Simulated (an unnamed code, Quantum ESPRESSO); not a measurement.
## LiAl3 (Pm-3m): zone-centre phonons

Aim: the zone-centre modes of LiAl3 (Pm-3m).

Main program and level: Quantum ESPRESSO 7.5; DFT LDA, scalar-relativistic, plane waves, JTH PAW pseudopotentials.

### 1. Starting point

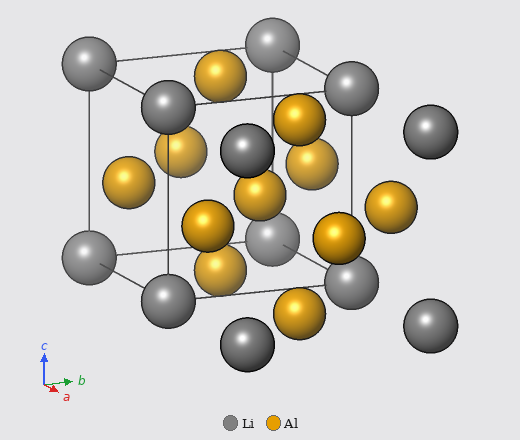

The cell as given, slightly off an axis (lithium grey, aluminium orange). 2×1×1 cells are drawn. Some periodic images of atoms are drawn too.

Coordinates:

```cif
data_structure
_symmetry_space_group_name_H-M 'P 1'
_symmetry_Int_Tables_number 1
_cell_length_a 3.9958
_cell_length_b 3.9958
_cell_length_c 3.9958
_cell_angle_alpha 90.000
_cell_angle_beta 90.000
_cell_angle_gamma 90.000
_cell_volume 63.80
loop_
_atom_site_label
_atom_site_type_symbol
_atom_site_fract_x
_atom_site_fract_y
_atom_site_fract_z
_atom_site_occupancy
Li1 Li 0.00000 0.00000 0.00000 1
Al2 Al 0.50000 0.50000 0.00000 1
Al3 Al 0.50000 0.00000 0.50000 1
Al4 Al 0.00000 0.50000 0.50000 1
```

### 2. A first look

A cheap run with smearing and empty bands tells whether the crystal has a gap, which decides between fixed occupations and smearing later on.

probe.in

```
 &control
    calculation='scf',
    prefix='x',
    outdir='./tmp',
    pseudo_dir='./pseudo',
    tprnfor=.true.,
    tstress=.true.,
    verbosity='high',
 /
 &system
    ibrav=0,
    nat=4,
    ntyp=2,
    ecutwfc=50.0,
    ecutrho=250.0,
    occupations='smearing',
    smearing='gaussian',
    degauss=0.01,
 /
 &electrons
    conv_thr=1.0d-07,
    mixing_beta=0.7,
    electron_maxstep=100,
 /
ATOMIC_SPECIES
 Li      6.9400  Li.upf
 Al     26.9815  Al.upf
CELL_PARAMETERS angstrom
     3.995837000    0.000000000    0.000000000
     0.000000000    3.995837000    0.000000000
     0.000000000    0.000000000    3.995837000
ATOMIC_POSITIONS crystal
 Li     0.000000000   0.000000000   0.000000000
 Al     0.500000000   0.500000000   0.000000000
 Al     0.500000000   0.000000000   0.500000000
 Al     0.000000000   0.500000000   0.500000000
K_POINTS automatic
 4 4 4 0 0 0
```

Command:

```console
OMP_NUM_THREADS=1 mpirun -n 4 pw.x -nk 4 -in probe.in > probe.out
```

The log of the run:

```text
[banners, grids, parts of the stress and lines that vanish by symmetry left out]
Program PWSCF v.7.5
     file Li.upf: wavefunction(s)  1S 2S 0S 2P 0P renormalized
     file Al.upf: wavefunction(s)  3S 0S 3P 0P renormalized
[...]
kinetic-energy cutoff     =      50.0000  Ry
     charge density cutoff     =     250.0000  Ry
     scf convergence threshold =      1.0E-07
[...]
Exchange-correlation= SLA PW NOGX NOGC
                           (   1   4   0   0   0   0   0)
[...]
48 Sym. Ops., with inversion, found
[...]
(     0          1          0      )
                  (     0          0          1      )
[...]
(  0.0000000  1.0000000  0.0000000 )
                  (  0.0000000  0.0000000  1.0000000 )
[...]
(     0         -1          0      )
[...]
(     1          0          0      )
[...]
( -1.0000000  0.0000000  0.0000000 )
                  (  0.0000000  1.0000000  0.0000000 )
[...]
number of k points=    10  Gaussian smearing, width (Ry)=  0.0100
[...]
End of self-consistent calculation
[...]
the Fermi energy is     6.3904 ev
!    total energy              =    -127.67761142 Ry
[...]
convergence has been achieved in   5 iterations
[...]
atom    1 type  1   force =     0.00000000    0.00000000    0.00000000
     atom    2 type  2   force =     0.00000000    0.00000000    0.00000000
     atom    3 type  2   force =     0.00000000    0.00000000    0.00000000
     atom    4 type  2   force =     0.00000000    0.00000000    0.00000000
[...]
Total force =     0.000000     Total SCF correction =     0.000000
[...]
total   stress  (Ry/bohr**3)                   (kbar)     P=      -15.75
[...]
XML data file, charge density, pseudopotentials, collected wavefunctions

   JOB DONE.
```

Wall time 2.7 s (4 MPI ranks of Arm Neoverse V1, shared host); 8.3 s of CPU time.

Read from the output:

* volume per atom: 15.95 Å³
* pressure: -1.575 GPa
* gap on the k-mesh: 0 eV

No gap opens on this mesh, so smearing is kept; the start stands at -1.6 GPa.

### 3. Relaxing the cell and atoms

The harmonic expansion starts where the forces on the atoms vanish, and stress shifts the frequencies, so cell and atoms are relaxed with tight thresholds.

relax.in

```
 &control
    calculation='vc-relax',
    prefix='x',
    outdir='./tmp',
    pseudo_dir='./pseudo',
    tprnfor=.true.,
    tstress=.true.,
    forc_conv_thr=2.0d-05,
    etot_conv_thr=1.0d-07,
    nstep=40,
 /
 &system
    ibrav=0,
    nat=4,
    ntyp=2,
    ecutwfc=50.0,
    ecutrho=250.0,
    occupations='smearing',
    smearing='mv',
    degauss=0.02,
 /
 &electrons
    conv_thr=1.0d-11,
    mixing_beta=0.7,
    electron_maxstep=100,
 /
 &ions
 /
 &cell
    press_conv_thr=0.1,
 /
ATOMIC_SPECIES
 Li      6.9400  Li.upf
 Al     26.9815  Al.upf
CELL_PARAMETERS angstrom
     3.995837000    0.000000000    0.000000000
     0.000000000    3.995837000    0.000000000
     0.000000000    0.000000000    3.995837000
ATOMIC_POSITIONS crystal
 Li     0.000000000   0.000000000   0.000000000
 Al     0.500000000   0.500000000   0.000000000
 Al     0.500000000   0.000000000   0.500000000
 Al     0.000000000   0.500000000   0.500000000
K_POINTS automatic
 8 8 8 0 0 0
```

Command:

```console
OMP_NUM_THREADS=1 mpirun -n 4 pw.x -nk 4 -in relax.in > relax.out
```

The log of the run:

```text
[banners, grids, parts of the stress and lines that vanish by symmetry left out]
[banner, memory and clock lines left out]
Program PWSCF v.7.5

[...]
kinetic-energy cutoff     =      50.0000  Ry
     charge density cutoff     =     250.0000  Ry
     scf convergence threshold =      1.0E-11
[...]
energy convergence thresh.=      1.0E-07
     force convergence thresh. =      2.0E-05
     press convergence thresh. =      1.0E-01
     Exchange-correlation= SLA PW NOGX NOGC
                           (   1   4   0   0   0   0   0)
[...]
48 Sym. Ops., with inversion, found
[...]
number of k points=    35  Marzari-Vanderbilt smearing, width (Ry)=  0.0200
[...]
End of self-consistent calculation
[...]
the Fermi energy is     6.4732 ev
!    total energy              =    -127.68909598 Ry
[...]
convergence has been achieved in   8 iterations
[...]
atom    1 type  1   force =     0.00000000    0.00000000    0.00000000
     atom    2 type  2   force =     0.00000000    0.00000000    0.00000000
     atom    3 type  2   force =     0.00000000    0.00000000    0.00000000
     atom    4 type  2   force =     0.00000000    0.00000000    0.00000000
     Total force =     0.000000     Total SCF correction =     0.000000
[...]
total   stress  (Ry/bohr**3)                   (kbar)     P=      -17.59
[...]
number of bfgs steps    =   0
[...]
CELL_PARAMETERS (angstrom)
[...]
ATOMIC_POSITIONS (crystal)
Li               0.0000000000        0.0000000000        0.0000000000
Al               0.5000000000        0.5000000000        0.0000000000
Al               0.5000000000        0.0000000000        0.5000000000
Al               0.0000000000        0.5000000000        0.5000000000
[...]
New effective cutoffs (rho, wfc):  251.45   50.29
[...]
End of self-consistent calculation
[...]
the Fermi energy is     6.5541 ev
!    total energy              =    -127.68948188 Ry
[...]
convergence has been achieved in   8 iterations
[...]
atom    1 type  1   force =     0.00000000    0.00000000    0.00000000
     atom    2 type  2   force =     0.00000000    0.00000000    0.00000000
     atom    3 type  2   force =     0.00000000    0.00000000    0.00000000
     atom    4 type  2   force =     0.00000000    0.00000000    0.00000000
     Total force =     0.000000     Total SCF correction =     0.000000
[...]
total   stress  (Ry/bohr**3)                   (kbar)     P=      -11.86
[...]
number of bfgs steps    =   1
[...]
CELL_PARAMETERS (angstrom)
[...]
ATOMIC_POSITIONS (crystal)
[...]
New effective cutoffs (rho, wfc):  253.73   50.75
[...]
End of self-consistent calculation
[...]
the Fermi energy is     6.6769 ev
!    total energy              =    -127.68976966 Ry
[...]
convergence has been achieved in   9 iterations
[...]
atom    1 type  1   force =     0.00000000    0.00000000    0.00000000
     atom    2 type  2   force =     0.00000000    0.00000000    0.00000000
     atom    3 type  2   force =     0.00000000    0.00000000    0.00000000
     atom    4 type  2   force =     0.00000000    0.00000000    0.00000000
     Total force =     0.000000     Total SCF correction =     0.000000
[...]
total   stress  (Ry/bohr**3)                   (kbar)     P=       -2.80
[...]
number of bfgs steps    =   2
[...]
CELL_PARAMETERS (angstrom)
[...]
ATOMIC_POSITIONS (crystal)
[...]
New effective cutoffs (rho, wfc):  254.43   50.89
[...]
End of self-consistent calculation
[...]
the Fermi energy is     6.7148 ev
!    total energy              =    -127.68978584 Ry
[...]
convergence has been achieved in   9 iterations
[...]
atom    1 type  1   force =     0.00000000    0.00000000    0.00000000
     atom    2 type  2   force =     0.00000000    0.00000000    0.00000000
     atom    3 type  2   force =     0.00000000    0.00000000    0.00000000
     atom    4 type  2   force =     0.00000000    0.00000000    0.00000000
     Total force =     0.000000     Total SCF correction =     0.000000
[...]
total   stress  (Ry/bohr**3)                   (kbar)     P=        0.08
[...]
number of bfgs steps    =   3
[...]
CELL_PARAMETERS (angstrom)
[...]
ATOMIC_POSITIONS (crystal)
[...]
New effective cutoffs (rho, wfc):  254.41   50.88
[...]
End of self-consistent calculation
[...]
the Fermi energy is     6.7138 ev
!    total energy              =    -127.68978585 Ry
[...]
convergence has been achieved in   6 iterations
[...]
atom    1 type  1   force =     0.00000000    0.00000000    0.00000000
     atom    2 type  2   force =     0.00000000    0.00000000    0.00000000
     atom    3 type  2   force =     0.00000000    0.00000000    0.00000000
     atom    4 type  2   force =     0.00000000    0.00000000    0.00000000
     Total force =     0.000000     Total SCF correction =     0.000000
[...]
total   stress  (Ry/bohr**3)                   (kbar)     P=       -0.00
[...]
bfgs converged in   5 scf cycles and   4 bfgs steps
[...]
End of BFGS Geometry Optimization
     Final enthalpy           =    -127.6897858530 Ry
     File ./tmp/x.bfgs deleted, as requested
[...]
CELL_PARAMETERS (angstrom)
[...]
ATOMIC_POSITIONS (crystal)
[...]
Al               0.5000000000        0.0000000000        0.5000000000
Al               0.0000000000        0.5000000000        0.5000000000
[...]
Final scf calculation at the relaxed structure.
[...]
kinetic-energy cutoff     =      50.0000  Ry
     charge density cutoff     =     250.0000  Ry
     scf convergence threshold =      1.0E-13
[...]
press convergence thresh. =      1.0E-01
     Exchange-correlation= SLA PW NOGX NOGC
                           (   1   4   0   0   0   0   0)
[...]
48 Sym. Ops., with inversion, found
[...]
number of k points=    35  Marzari-Vanderbilt smearing, width (Ry)=  0.0200
[...]
End of self-consistent calculation
[...]
the Fermi energy is     6.7138 ev
!    total energy              =    -127.68972605 Ry
[...]
convergence has been achieved in   9 iterations
[...]
atom    1 type  1   force =     0.00000000    0.00000000    0.00000000
     atom    2 type  2   force =     0.00000000    0.00000000    0.00000000
     atom    3 type  2   force =     0.00000000    0.00000000    0.00000000
     atom    4 type  2   force =     0.00000000    0.00000000    0.00000000
     Total force =     0.000000     Total SCF correction =     0.000000
[...]
total   stress  (Ry/bohr**3)                   (kbar)     P=       -0.10
[...]
XML data file, charge density, pseudopotentials, collected wavefunctions
```

Run time: 23 s. Hardware: 4 MPI ranks; 90 s of CPU time.

Step by step:

| step | energy less that of the first step (eV) | largest force (eV/Å) | pressure (GPa) | volume (Å³) |
| --- | --- | --- | --- | --- |
| 1 | 0.0000 | 0.0000 | -1.76 | 63.80 |
| 2 | -0.0052 | 0.0000 | -1.19 | 63.23 |
| 3 | -0.0092 | 0.0000 | -0.28 | 62.38 |
| 4 | -0.0094 | 0.0000 | 0.01 | 62.12 |
| 5 | -0.0094 | 0.0000 | 0.00 | 62.13 |
| 6 | -0.0086 | 0.0000 | -0.01 | 62.13 |

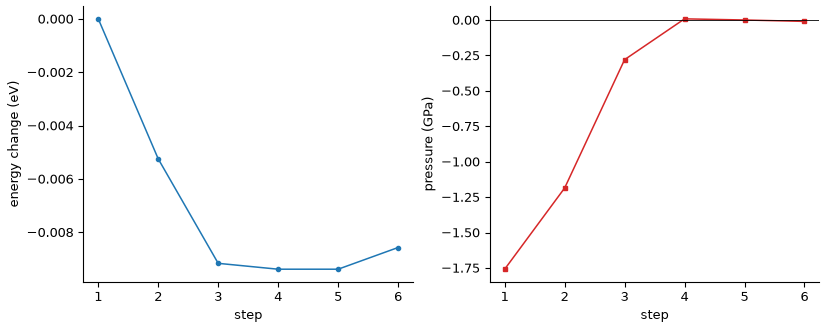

Energy and pressure along the relaxation.

| conventional cell, symmetrised | before | after | change |
| --- | --- | --- | --- |
| a (Å) | 3.996 | 3.961 | -0.9 % |
| b (Å) | 3.996 | 3.961 | -0.9 % |
| c (Å) | 3.996 | 3.961 | -0.9 % |
| volume (Å³/atom) | 15.95 | 15.53 | -2.6 % |

The last row of the table of steps is pw.x's closing run on a basis chosen anew for the final cell, so its energy can jump.

Numbers from this step:

| Property | Result |
| --- | --- |
| volume per atom | 15.53 Å³ |
| pressure | -0.01 GPa |

The volume changes by -2.6 % from the cell with which this run began.

### 4. Ground state

The response is built on this ground state, so it is converged far tighter than an energy would need. Smearing stays on, as the first look found no gap above 0.3 eV.

scf.in

```
 &control
    calculation='scf',
    prefix='x',
    outdir='./tmp',
    pseudo_dir='./pseudo',
    tprnfor=.true.,
    tstress=.true.,
 /
 &system
    ibrav=0,
    nat=4,
    ntyp=2,
    ecutwfc=50.0,
    ecutrho=250.0,
    occupations='smearing',
    smearing='mv',
    degauss=0.02,
 /
 &electrons
    conv_thr=1.0d-12,
    mixing_beta=0.7,
    electron_maxstep=100,
 /
ATOMIC_SPECIES
 Li      6.9400  Li.upf
 Al     26.9815  Al.upf
CELL_PARAMETERS angstrom
     3.960654147    0.000000000    0.000000000
     0.000000000    3.960654147    0.000000000
     0.000000000    0.000000000    3.960654147
ATOMIC_POSITIONS crystal
 Li     0.000000000   0.000000000   0.000000000
 Al     0.500000000   0.500000000   0.000000000
 Al     0.500000000   0.000000000   0.500000000
 Al     0.000000000   0.500000000   0.500000000
K_POINTS automatic
 8 8 8 0 0 0
```

Command:

```console
OMP_NUM_THREADS=1 mpirun -n 4 pw.x -nk 4 -in scf.in > scf.out
```

The log of the run:

```text
[banners, grids, parts of the stress and lines that vanish by symmetry left out]
[banner, memory and clock lines left out]
Program PWSCF v.7.5

[...]
kinetic-energy cutoff     =      50.0000  Ry
     charge density cutoff     =     250.0000  Ry
     scf convergence threshold =      1.0E-12
[...]
Exchange-correlation= SLA PW NOGX NOGC
                           (   1   4   0   0   0   0   0)
[...]
48 Sym. Ops., with inversion, found
[...]
number of k points=    35  Marzari-Vanderbilt smearing, width (Ry)=  0.0200
[...]
End of self-consistent calculation
[...]
the Fermi energy is     6.7138 ev
!    total energy              =    -127.68972605 Ry
[...]
convergence has been achieved in   9 iterations
[...]
atom    1 type  1   force =     0.00000000    0.00000000    0.00000000
     atom    2 type  2   force =     0.00000000    0.00000000    0.00000000
     atom    3 type  2   force =     0.00000000    0.00000000    0.00000000
     atom    4 type  2   force =     0.00000000    0.00000000    0.00000000
     Total force =     0.000000     Total SCF correction =     0.000000
[...]
total   stress  (Ry/bohr**3)                   (kbar)     P=       -0.10
[...]
XML data file, charge density, pseudopotentials, collected wavefunctions
```

It took 5.5 s on 4 MPI ranks.

The cell stands at -0.01 GPa, close enough for phonons.

(Part 1 of 3 ends here.)

[Host names and launcher messages were left out of these logs when they were recorded.]

[Logs are printed without paths, hosts, clocks, repeated set-up lines and the standing remarks that a program may print on its own settings, such as how far it seeks lower states.]

[Hosts, paths, dates, database ids (printed as entryN), source tags and the programs' standing remarks are cut or masked in the printed files.]
